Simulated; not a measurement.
# A series of single points on HfOs

System: HfOs (Pm-3m, 2 atoms in the cell).
Method: DFT LDA, scalar-relativistic, plane waves, PAW, no spin polarisation.

The 5 runs differ only in the geometry, by an even scaling of the cell at fixed fractional positions. The structure derives from an entry of the Crystallography Open Database.

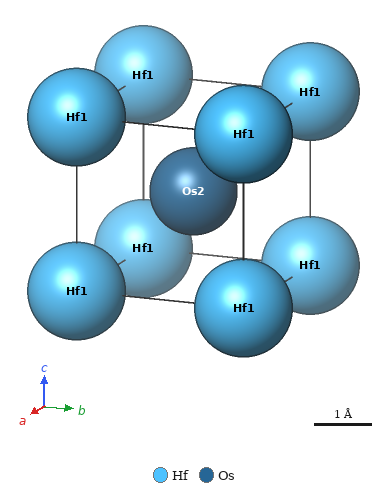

Figure 1. The structure of run 3 (spheres-only view of the cell of the calculation, seen slightly off an axis; atoms are numbered from 1 in the order of the input). An atom can appear more than once, as a periodic image.

**Input of run 3**
```yaml
crystal:
  lattice:
    - [3.1796588542, 0.0, 0.0]
    - [0.0, 3.1796588542, 0.0]
    - [0.0, 0.0, 3.1796588542]
  atoms:
    - { symbol: Hf, position: [0.0, 0.0, 0.0] }
    - { symbol: Os, position: [0.5, 0.5, 0.5] }
basis:
  ecutwfc: 420
kpoints:
  mp_grid: { grid: [14, 14, 14] }
hamiltonian:
  xc: lda
scf:
  occupations: { method: fermi_dirac, width: 0.15 }
output:
  eigenvalues: true
phonons:
  method: dfpt
  eigenvectors: true
```

Command:
```bash
dft run input.yaml --threads 1 --pin off --max-ram 3072MiB --backend cpu --events-out ev --progress --plain --runs-dir out
```

Lattice vectors (Å) and fractional positions of run 3:
```
   3.179659    0.000000    0.000000
   0.000000    3.179659    0.000000
   0.000000    0.000000    3.179659
Hf  0.000000  0.000000  0.000000
Os  0.500000  0.500000  0.500000
```

Run 2 differs from it as follows:
```diff
-    - [3.1796588542, 0.0, 0.0]
-    - [0.0, 3.1796588542, 0.0]
-    - [0.0, 0.0, 3.1796588542]
+    - [3.1784514036, 0.0, 0.0]
+    - [0.0, 3.1784514036, 0.0]
+    - [0.0, 0.0, 3.1784514036]
```

**Results, with one run withheld**

| run | volume per atom (Å³) | free energy per atom, from the lowest run given (meV) |
| --- | --- | --- |
| 1 | 15.534 | 37.93 |
| 2 | 16.055 | ? |
| 3 | 16.074 | 4.75 |
| 4 | 16.383 | 0.00 |
| 5 | 16.711 | 4.98 |

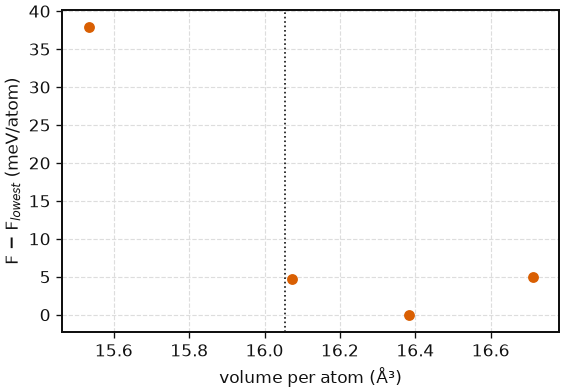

Figure 2. Free energy per atom of the runs given; the dotted line marks run 2.

What should run 2 give?

A quadratic polynomial in V^(−2/3) (the Birch–Murnaghan form), fitted to the 4 runs given, misses them by at most 0.01 meV per atom. With x = V^(−2/3) − 0.15641 Å⁻², it reads F = 2.3232 + 3355.3 x + 1.2087e+06 x² (meV per atom). At run 2 it gives 5.37 meV per atom, and the run itself gives 5.34. The fit has its minimum at 16.384 Å³ per atom, where V d²F/dV² gives 252 GPa: the bulk modulus at this level, since symmetry fixes the shape and the positions.

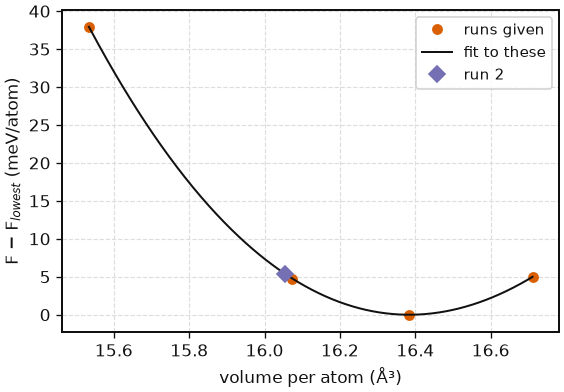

Figure 3. The fit and the withheld run.

**Output, shortened to warnings, some set-up lines, iterations and results (run 2)**
```
Basis set: ecut = 420 eV, 619 PW (Γ), exchange–correlation on 48×48×48 points (8 copies of the dense FFT grid, shifted against one another)
Symmetry: 48 space group operations
k-points: 288 of 2744 (irreducible under 8 space group operations, time reversal used)
Initial density: superposition of atomic densities (neutral atoms: chi_scale 0, normalization atom), corrected by the library's trained network
[...]
SCF iter   1: F=—  HF=-26596.684338 eV  |F-HF|=—  |Δ(HF+E_count)|=         —  Δρ=9.24e-3  dr2=5.01e-2  ethr=1.77e-3  ⟨swp⟩=4.4  Hψ=26496  notcnv=0
SCF iter   2: F=—  HF=-26596.679167 eV  |F-HF|=—  |Δ(HF+E_count)|=   5.17e-3  Δρ=5.73e-3  dr2=1.92e-2  ethr=1.19e-4  ⟨swp⟩=1.0  Hψ=9792  notcnv=0
SCF iter   3: F=—  HF=-26596.676896 eV  |F-HF|=—  |Δ(HF+E_count)|=   2.27e-3  Δρ=1.66e-3  dr2=1.46e-3  ethr=4.58e-5  ⟨swp⟩=2.0  Hψ=9970  notcnv=0
SCF iter   4: F=—  HF=-26596.675480 eV  |F-HF|=—  |Δ(HF+E_count)|=   1.42e-3  Δρ=7.22e-4  dr2=1.29e-4  ethr=3.47e-6  ⟨swp⟩=2.0  Hψ=13060  notcnv=0
SCF iter   5: F=—  HF=-26596.675432 eV  |F-HF|=—  |Δ(HF+E_count)|=   4.76e-5  Δρ=1.29e-4  dr2=2.52e-6  ethr=3.07e-7  ⟨swp⟩=2.0  Hψ=13269  notcnv=0
SCF iter   6: F=—  HF=-26596.675435 eV  |F-HF|=—  |Δ(HF+E_count)|=   2.71e-6  Δρ=1.17e-5  dr2=2.27e-8  ethr=6.01e-9  ⟨swp⟩=2.0  Hψ=12815  notcnv=0
SCF iter   7: F=—  HF=-26596.675435 eV  |F-HF|=—  |Δ(HF+E_count)|=   4.04e-9  Δρ=4.25e-6  dr2=3.43e-9  ethr=5.40e-11  ⟨swp⟩=3.0  Hψ=13940  notcnv=0
SCF iter   8: F=—  HF=-26596.675435 eV  |F-HF|=—  |Δ(HF+E_count)|=   1.88e-9  Δρ=1.69e-6  dr2=4.85e-10  ethr=8.16e-12  ⟨swp⟩=2.0  Hψ=11528  notcnv=0
SCF iter   9: F=—  HF=-26596.675435 eV  |F-HF|=—  |Δ(HF+E_count)|=  4.07e-10  Δρ=4.09e-7  dr2=2.96e-11  ethr=1.16e-12  ⟨swp⟩=2.1  Hψ=12431  notcnv=0
SCF iter  10: F=-26596.675435 eV  HF=-26596.675435 eV  |F-HF|=3.64e-12  |Δ(HF+E_count)|=    0.00e0  Δρ=6.05e-8  dr2=6.93e-13  ethr=1.00e-12  ⟨swp⟩=5.5  Hψ=33941  notcnv=0
SCF 1 converged in 10 iterations: F = -26596.675435 eV  dr2 = 6.93e-13
DFPT response loops at Γ: preconditioner auto → Kerker (q_TF=auto, 2.853 Å⁻¹) (partly filled bands, converged f_vac=0.000); β = 1.00, the filter's whole step (`scf.mixing.beta` (0.50) is not read by the response loops under this deck's `scf.mixing.preconditioner`; to damp them name `kerker` or …
SCF converged after 10 iterations
Free energy (F): -26596.675435 eV
Harris-Foulkes:  -26596.675435 eV  (|F-HF|=3.64e-12)
Internal energy: -26596.647901 eV  (E = F + TS)
E sigma→0 (E₀):  -26596.661668 eV
Entropy (-TS):   -0.027534 eV (-13.767 meV/atom)
Fermi energy:    24.960438 eV
--- Per-component energies (eV) ---
  E_band       = 95.982432
  E_kinetic    = 994.648748
  E_local      = -5418.736178  (includes V_loc(G=0)·N_el)
  E_nonlocal   = -1225.834003
  E_hartree    = 2553.437951
  E_xc         = -565.750422
  E_vxc        = -554.446356  (∫ρ·V_xc dr)
  E_paw        = -15435.866644  (= ΣΔE_a)
  E_vpaw       = 1193.474425  (= ΣTr[D̂ρ^β])
  E_aug_tail   = -0.000092  (compensation charges beyond the density's cutoff)
  E_ewald      = -7501.367239
  E_core_change = 2.819977  (= ΣΔE_core)
  E_smearing   = -0.027534  (= −TS)
  E_closure    = 0.000000  (closes the sum)
  Σ components = -26596.675435   (vs F -26596.675435, Δ=0.00e0)
--- Phonons (Γ-DFPT): 2 representative perturbations + reference, on 288 of 2744 k-points (Σ response iterations 6) ---
  k mesh reduced under 8 symmetry operations, with k and −k counted as one. Each operation leaves every solved perturbation unchanged. A smaller set is not used because it would not reduce the number of displacements times k-points to solve
  ASR residual: 2.742e-4 → 0.000e0 eV/Å²; symmetrization residual: 1.304e-5 eV/Å²
  ASR residual per site (eV/Å²): 2.74e-4 1.45e-4
  Γ frequencies (cm⁻¹): 0.00 0.00 0.00 166.94 166.94 166.94
  non-analytic LO–TO correction: not included (Born effective charges unavailable; polar crystals: no LO–TO splitting at Γ)
```

Notes: Results for this metal are sensitive to the k-point mesh. Spin–orbit coupling is left out, which matters for Hf and Os.

Run times: 5 timed runs behind this (LDA phonon) needed 72 to 79 s of wall time each (median 75 s), on one thread of Arm Neoverse V1. The hosts were shared, so the times are rough. The program was a development build.
